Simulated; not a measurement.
# Hf4N: single-point calculation

- system: Hf4N (I4/mmm, 10 atoms in the cell)
- method: DFT PBE, scalar-relativistic, plane waves, PAW, no spin polarisation

The structure was made by a generator, so it may or may not be a known phase. Figures and captions count atoms from 1; the log counts them from 0 in places.

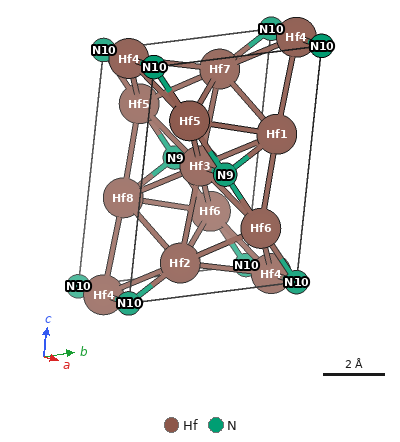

**Figure 1.** The input geometry (ball-and-stick view of the cell of the calculation, seen slightly off an axis; atoms are numbered from 1 in the order of the input). An atom can appear more than once, as a periodic image. Near neighbours in the periodic cell (some may lie outside the picture): Hf has 12 Hf at 3.16 to 3.27 Å and 1 N at 2.22 Å; Hf has 12 Hf at 3.16 to 3.27 Å and 2 N at 2.25 Å; N has 6 Hf at 2.22 to 2.25 Å.

## Input file
```yaml
crystal:
  lattice:
    - [0.0, 4.4933400046, 0.0]
    - [2.2466700023, 2.2466700023, -4.5995174179]
    - [-6.7400100069, 2.2466700023, -4.5995174179]
  atoms:
    - { symbol: Hf, position: [0.7586894992, 0.8619657513, 0.6206552504] }
    - { symbol: Hf, position: [0.7586894992, 0.3619657513, 0.1206552504] }
    - { symbol: Hf, position: [0.5, 0.5, 0.5] }
    - { symbol: Hf, position: [0.5, 0.0, 0.0] }
    - { symbol: Hf, position: [0.0, 0.25, 0.75] }
    - { symbol: Hf, position: [0.0, 0.75, 0.25] }
    - { symbol: Hf, position: [0.2413105008, 0.6380342487, 0.8793447496] }
    - { symbol: Hf, position: [0.2413105008, 0.1380342487, 0.3793447496] }
    - { symbol: "N", position: [0.0, 0.5, 0.5] }
    - { symbol: "N", position: [1.0, 0.0, 0.0] }
basis:
  ecutwfc: 420
kpoints:
  mp_grid: { grid: [6, 6, 6] }
hamiltonian:
  xc: pbe
scf:
  occupations: { method: gaussian, width: 0.2 }
  lower_state_search: "off"
output:
  forces: true
  stress: true
  eigenvalues: true
```

Launch command:
```bash
dft run input.yaml --threads 1 --pin off --max-ram 2560MiB --backend cpu --events-out ev --progress --plain --runs-dir out
```

## Output
```
Engine: dft, x86_64-unknown-linux-gnu
Pseudopotentials: kind: paw
Pseudopotential: Hf, paw, valence charge 26, recommended cutoff 420 eV (normal), Hf.paw
Pseudopotential: N, paw, valence charge 5, recommended cutoff 420 eV (normal), N.paw
Functional definition: PBE
  parameter kappa = 0.804
  parameter beta = 0.06672455060314922
  exchange = pbe_x(kappa = kappa, mu = beta*pi^2/3)
  correlation = pbe_c(beta = beta)
Crystal: 10 atoms, lattice volume = 185.729 Å³
Basis set: ecut = 420 eV, 3641 PW (Γ), exchange–correlation on 64×80×120 points (8 copies of the dense FFT grid, shifted against one another)
Bands: 131, of which v1, the nominal top of the filled ones, is band 109 counted from 1 (108 counted from 0)
Symmetry: 8 space group operations
Space group: I4/mmm (ITA 139), of the structure as read, at distance tolerance 5.7e-5 Å
k-points: 68 of 216
Non-local potential: Hf, projectors of the file, l = 0: 3, l = 1: 2, l = 2: 2, l = 3: 3
Non-local potential: N, projectors of the file, l = 0: 2, l = 1: 2, l = 2: 1
PAW form: soft (Blöchl's): semilocal exchange-correlation on the pseudo side does not see the compensation charge
PAW one-centre angular grid: Hf, 590 points (default); XC on 64 Gauss nodes
PAW one-centre angular grid: N, 110 points (default); XC on 64 Gauss nodes
Initial density: superposition of atomic densities (neutral atoms: chi_scale 0, normalization atom), corrected by the library's trained network
Initial wavefunctions: pseudopotential atomic-orbital guess
Functional: x = pbe(κ = 0.804, μ = 0.2195149727645171), c = pbe(β = 0.06672455060314922)
SCF iter   1: F=—  HF=-126546.034391 eV  |F-HF|=—  |Δ(HF+E_count)|=         —  Δρ=7.56e-3  dr2=1.89e-1  ethr=1.77e-3  ⟨swp⟩=4.3  Hψ=25156  notcnv=0
preconditioner: auto → Kerker (q_TF=auto, 2.802 Å⁻¹)  [metal: Δε(μ)=0.009 eV  Ē_g=17.399 eV  σ=0.200 eV  W_gap=0.03  n_scr=70 (ndim 8)  ℏωp=38.7 eV  f_vac=0.000  D(μ)=7.77/eV (n_scr^D=66)]
SCF iter   2: F=—  HF=-126546.006643 eV  |F-HF|=—  |Δ(HF+E_count)|=   2.77e-2  Δρ=3.59e-3  dr2=4.04e-2  ethr=8.67e-5  ⟨swp⟩=2.0  Hψ=11417  notcnv=0
SCF iter   3: F=—  HF=-126546.000098 eV  |F-HF|=—  |Δ(HF+E_count)|=   6.54e-3  Δρ=1.50e-3  dr2=8.30e-3  ethr=1.85e-5  ⟨swp⟩=2.4  Hψ=10906  notcnv=0
SCF iter   4: F=—  HF=-126545.998579 eV  |F-HF|=—  |Δ(HF+E_count)|=   1.52e-3  Δρ=6.99e-4  dr2=1.82e-3  ethr=3.81e-6  ⟨swp⟩=2.0  Hψ=13489  notcnv=0
SCF iter   5: F=—  HF=-126545.997974 eV  |F-HF|=—  |Δ(HF+E_count)|=   6.05e-4  Δρ=3.21e-4  dr2=3.35e-4  ethr=8.34e-7  ⟨swp⟩=2.0  Hψ=13291  notcnv=0
SCF iter   6: F=—  HF=-126545.997856 eV  |F-HF|=—  |Δ(HF+E_count)|=   1.19e-4  Δρ=8.49e-5  dr2=1.64e-5  ethr=1.54e-7  ⟨swp⟩=2.0  Hψ=13280  notcnv=0
SCF iter   7: F=—  HF=-126545.998096 eV  |F-HF|=—  |Δ(HF+E_count)|=   2.40e-4  Δρ=2.93e-5  dr2=1.72e-6  ethr=7.54e-9  ⟨swp⟩=2.0  Hψ=15760  notcnv=0
SCF iter   8: F=—  HF=-126545.998095 eV  |F-HF|=—  |Δ(HF+E_count)|=   5.86e-7  Δρ=1.89e-5  dr2=5.09e-7  ethr=7.90e-10  ⟨swp⟩=3.2  Hψ=17891  notcnv=0
SCF iter   9: F=—  HF=-126545.998094 eV  |F-HF|=—  |Δ(HF+E_count)|=   1.09e-6  Δρ=6.22e-6  dr2=6.96e-8  ethr=4.59e-11  ⟨swp⟩=9.6  Hψ=52566  notcnv=0
SCF iter  10: F=-126545.998094 eV  HF=-126545.998094 eV  |F-HF|=2.71e-9  |Δ(HF+E_count)|=   3.52e-9  Δρ=2.04e-6  dr2=6.68e-9  ethr=3.19e-11  ⟨swp⟩=5.1  Hψ=33908  notcnv=0
SCF 1 converged in 10 iterations: F = -126545.998094 eV  dr2 = 6.68e-9
  greatest PAW one-centre occupation: 0.998 electrons in one spin orbital (limit 2), on the Hf atom at site 5 (counted from 0), in its partial waves of l = 0
```

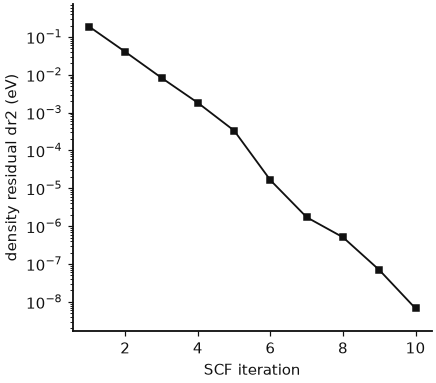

**Figure 2.** Convergence of the self-consistent field: density residual dr2 against the SCF iteration. The residual falls at every step.

```
SCF converged after 10 iterations
Free energy (F): -126545.998094 eV
Harris-Foulkes:  -126545.998094 eV  (|F-HF|=2.71e-9)
Internal energy: -126545.841746 eV  (E = F + TS)
E sigma→0 (E₀):  -126545.919920 eV
Entropy (-TS):   -0.156348 eV (-15.635 meV/atom)
Fermi energy:    19.781500 eV
--- Per-component energies (eV) ---
  E_band       = 404.585294
  E_kinetic    = 3651.388726
  E_local      = -40894.344339  (includes V_loc(G=0)·N_el)
  E_nonlocal   = -9863.584414
  E_hartree    = 19225.003135
  E_xc         = -2521.167276
  E_vxc        = -2283.273227  (∫ρ·V_xc dr)
  E_paw        = -55674.750080  (= ΣΔE_a)
  E_vpaw       = 11344.394914  (= ΣTr[D̂ρ^β])
  E_aug_tail   = 0.000182  (compensation charges beyond the density's cutoff)
  E_ewald      = -40468.387680
  E_smearing   = -0.156348  (= −TS)
  E_closure    = 0.000000  (closes the sum)
  Σ components = -126545.998094   (vs F -126545.998094, Δ=0.00e0)
--- Forces (eV/Å), atoms counted from 1 ---
  atom   1  Hf    -0.00129053    -0.00000000    -0.00606671
  atom   2  Hf    -0.00129053    -0.00000000    -0.00606671
  atom   3  Hf     0.00000000     0.00000000    -0.00000000
  atom   4  Hf     0.00000000    -0.00000000     0.00000000
  atom   5  Hf     0.00000000     0.00000000     0.00000000
  atom   6  Hf     0.00000000     0.00000000     0.00000000
  atom   7  Hf     0.00129053     0.00000000     0.00606671
  atom   8  Hf     0.00129053     0.00000000     0.00606671
  atom   9  N      0.00000000    -0.00000000     0.00000000
  atom  10  N      0.00000000    -0.00000000     0.00000000
  max |Σ_I F_I| component: 1.73e-18 eV/Å
--- Stress (GPa, compression-positive) ---
        0.080493       0.000000      -0.021172
        0.000000       0.025927      -0.000000
       -0.021172      -0.000000       0.112761
  P = ⅓ Tr σ = 0.0731 GPa (0.731 kbar)
--- Band table (eV; the first three rows and the last of 68) ---
  k-point 0: bands = ["-41.9592", "-41.9319", "-41.9293", "-41.9088", "-41.8158", "-41.8052", "-41.8039", "-41.7868", "-10.9628", "-10.9011", "-10.8603", "-10.8592", "-10.7806", "-10.7623", "-10.7431", "-10.6903", "-10.6762", "-10.6654", "-10.6635", "-10.5713", "-10.5284", "-10.5267", "-10.5147", "-10.4678", "-10.4418", "-10.4046", "-10.3945", "-10.3498", "-10.3370", "-10.2578", "-10.2294", "-10.2276", "4.1946", "4.8509", "8.0665", "8.0717", "8.0731", "8.0733", "8.0757", "8.0780", "8.0788", "8.0859", "8.0915", "8.0987", "8.0987", "8.1008", "8.1016", "8.1061", "8.1067", "8.1102", "8.1157", "8.1177", "8.1180", "8.1222", "8.1315", "8.1321", "8.1374", "8.1400", "8.1470", "8.1471", "8.1473", "8.1853", "8.2086", "8.2087", "8.2097", "8.2102", "8.2114", "8.2122", "8.2125", "8.2131", "8.2137", "8.2166", "8.2207", "8.2264", "8.2268", "8.2282", "8.2288", "8.2292", "8.2329", "8.2337", "8.2342", "8.2400", "8.2404", "8.2406", "8.2421", "8.2541", "8.2547", "8.2554", "8.2670", "8.2734", "13.6478", "13.7513", "14.4852", "15.3658", "15.7533", "16.1083", "16.1090", "16.6395", "17.1221", "17.2566", "17.6840", "18.1324", "18.4777", "18.5420", "19.1094", "19.2729", "19.2735", "19.3109", "19.3658", "20.3460", "20.5656", "20.9377", "21.1422", "21.1436", "21.3227", "21.3237", "21.5053", "21.6638", "21.8876", "22.0526", "22.6276", "22.6302", "22.6603", "23.4373", "23.5633", "23.7076", "24.8702", "24.9530", "25.0820", "25.1444", "25.4871"]
  k-point 1: bands = ["-41.9580", "-41.9373", "-41.9244", "-41.9095", "-41.8155", "-41.8084", "-41.8003", "-41.7874", "-10.9536", "-10.9060", "-10.8706", "-10.8565", "-10.8056", "-10.7786", "-10.7480", "-10.6815", "-10.6568", "-10.6538", "-10.6473", "-10.5473", "-10.5351", "-10.5334", "-10.4987", "-10.4822", "-10.4642", "-10.3979", "-10.3764", "-10.3669", "-10.3140", "-10.2676", "-10.2405", "-10.2338", "4.2350", "4.8028", "8.0669", "8.0719", "8.0730", "8.0736", "8.0741", "8.0784", "8.0796", "8.0856", "8.0925", "8.0993", "8.0995", "8.1011", "8.1016", "8.1061", "8.1074", "8.1108", "8.1111", "8.1175", "8.1190", "8.1231", "8.1283", "8.1346", "8.1391", "8.1397", "8.1467", "8.1468", "8.1478", "8.1806", "8.2089", "8.2090", "8.2102", "8.2104", "8.2113", "8.2125", "8.2125", "8.2129", "8.2134", "8.2169", "8.2207", "8.2243", "8.2284", "8.2284", "8.2286", "8.2299", "8.2309", "8.2336", "8.2364", "8.2383", "8.2398", "8.2406", "8.2454", "8.2529", "8.2530", "8.2557", "8.2673", "8.2723", "13.7544", "13.8122", "14.5169", "15.3301", "15.7700", "15.9469", "16.0736", "16.2172", "17.3225", "17.5064", "17.7686", "18.1475", "18.3714", "18.6031", "18.9183", "19.2397", "19.2451", "19.2798", "19.5643", "20.3843", "20.4938", "20.9223", "21.0096", "21.0844", "21.2182", "21.4401", "21.5913", "21.6602", "21.8669", "22.3714", "22.4463", "22.6440", "22.8222", "23.4515", "23.8041", "23.8626", "24.4818", "24.8522", "25.0340", "25.3268", "25.4670"]
  k-point 2: bands = ["-41.9548", "-41.9438", "-41.9191", "-41.9115", "-41.8148", "-41.8114", "-41.7960", "-41.7893", "-10.9290", "-10.9139", "-10.8906", "-10.8474", "-10.8462", "-10.8066", "-10.7434", "-10.7079", "-10.6266", "-10.6200", "-10.5894", "-10.5529", "-10.5444", "-10.5357", "-10.5032", "-10.4671", "-10.4434", "-10.4141", "-10.4053", "-10.3207", "-10.3107", "-10.2902", "-10.2559", "-10.2521", "4.3477", "4.6748", "8.0680", "8.0718", "8.0722", "8.0728", "8.0746", "8.0773", "8.0816", "8.0848", "8.0953", "8.1004", "8.1013", "8.1015", "8.1018", "8.1049", "8.1063", "8.1102", "8.1138", "8.1138", "8.1165", "8.1230", "8.1283", "8.1367", "8.1386", "8.1427", "8.1450", "8.1460", "8.1509", "8.1694", "8.2097", "8.2098", "8.2105", "8.2108", "8.2110", "8.2122", "8.2125", "8.2128", "8.2141", "8.2179", "8.2196", "8.2216", "8.2282", "8.2294", "8.2298", "8.2307", "8.2310", "8.2330", "8.2344", "8.2376", "8.2417", "8.2427", "8.2493", "8.2497", "8.2499", "8.2548", "8.2680", "8.2703", "13.9634", "13.9878", "14.6434", "15.2458", "15.5649", "15.7122", "15.8193", "15.9898", "17.5024", "17.8567", "17.9943", "18.1818", "18.1831", "18.6288", "18.7335", "19.1179", "19.1873", "19.1874", "19.9203", "20.2882", "20.6218", "20.6836", "20.7172", "21.1824", "21.3466", "21.4203", "21.6948", "21.6955", "21.7912", "22.2191", "22.7165", "22.7838", "23.2455", "23.4847", "23.9596", "24.0635", "24.4433", "24.8316", "24.9610", "25.2099", "25.4992"]
  k-point 67: bands = ["-41.9307", "-41.9301", "-41.9298", "-41.9290", "-41.8057", "-41.8055", "-41.8052", "-41.8042", "-11.1478", "-11.0195", "-10.9093", "-10.8769", "-10.8365", "-10.8005", "-10.7370", "-10.7300", "-10.6564", "-10.6284", "-10.5879", "-10.4800", "-10.4701", "-10.4477", "-10.4368", "-10.4282", "-10.3860", "-10.3783", "-10.3663", "-10.3454", "-10.3410", "-10.3268", "-10.2892", "-10.2814", "4.9849", "5.2744", "8.0653", "8.0699", "8.0726", "8.0750", "8.0763", "8.0771", "8.0814", "8.0846", "8.0850", "8.0911", "8.1033", "8.1107", "8.1132", "8.1158", "8.1161", "8.1171", "8.1174", "8.1209", "8.1325", "8.1350", "8.1385", "8.1405", "8.1420", "8.1431", "8.1532", "8.1581", "8.1875", "8.1879", "8.1907", "8.1991", "8.2004", "8.2042", "8.2162", "8.2190", "8.2199", "8.2228", "8.2229", "8.2236", "8.2254", "8.2269", "8.2287", "8.2291", "8.2308", "8.2318", "8.2321", "8.2328", "8.2345", "8.2370", "8.2393", "8.2426", "8.2441", "8.2477", "8.2478", "8.2567", "8.2805", "8.3048", "13.4150", "13.5830", "13.9130", "14.1373", "14.3658", "15.0299", "16.6867", "17.0047", "17.4194", "17.5917", "18.2889", "18.3617", "18.6211", "18.8139", "19.1002", "19.3077", "19.3079", "19.4925", "19.5783", "19.9114", "20.1511", "20.2989", "20.7311", "20.7522", "21.0230", "21.1662", "21.2672", "21.5295", "22.3000", "22.4145", "22.9204", "23.0682", "23.2205", "23.8520", "24.1386", "24.2367", "24.6049", "24.6606", "24.8408", "25.1768", "25.1896"]
```

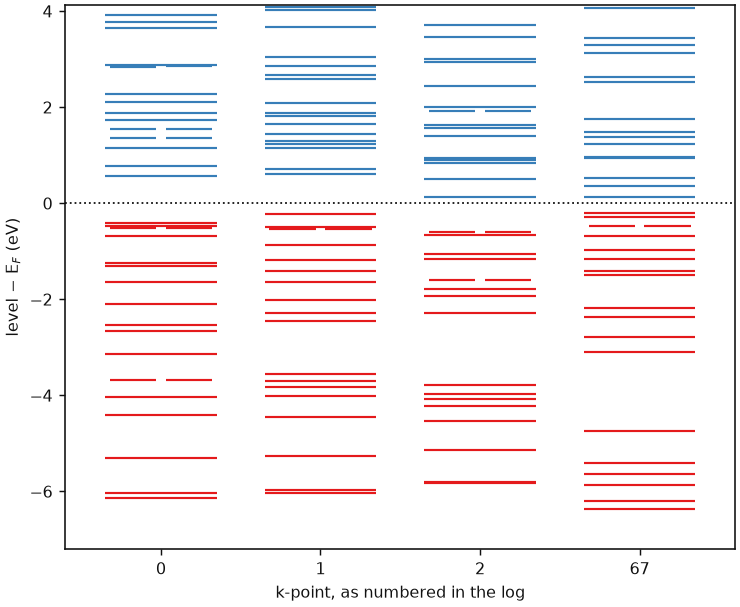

**Figure 3.** Kohn–Sham levels near the Fermi level (dotted) at the few k-points that the log prints; levels within 0.02 eV of each other stand side by side. The system is metallic on the full mesh.

## Key numbers

```json
{"quantity": "outcome", "value": "converged"}
{"quantity": "space group (tolerance 0.01 Å)", "value": "I4/mmm (139)"}
{"quantity": "electrons treated", "value": "218"}
{"quantity": "free energy", "value": "−126545.9981 eV"}
{"quantity": "Fermi energy", "value": "19.782 eV"}
{"quantity": "gap on the k-point mesh", "value": "none (metallic)"}
{"quantity": "pressure", "value": "0.07 GPa"}
{"quantity": "largest force (length of the vector)", "value": "0.006 eV/Å"}
{"quantity": "hardware", "value": "1 thread of Intel Xeon @ 2.30GHz (Granite Rapids), 24 GiB of memory available, shared host"}
{"quantity": "wall time", "value": "51 s"}
{"quantity": "peak memory", "value": "1.3 GiB"}
```

Spin–orbit coupling is left out, which matters for Hf.
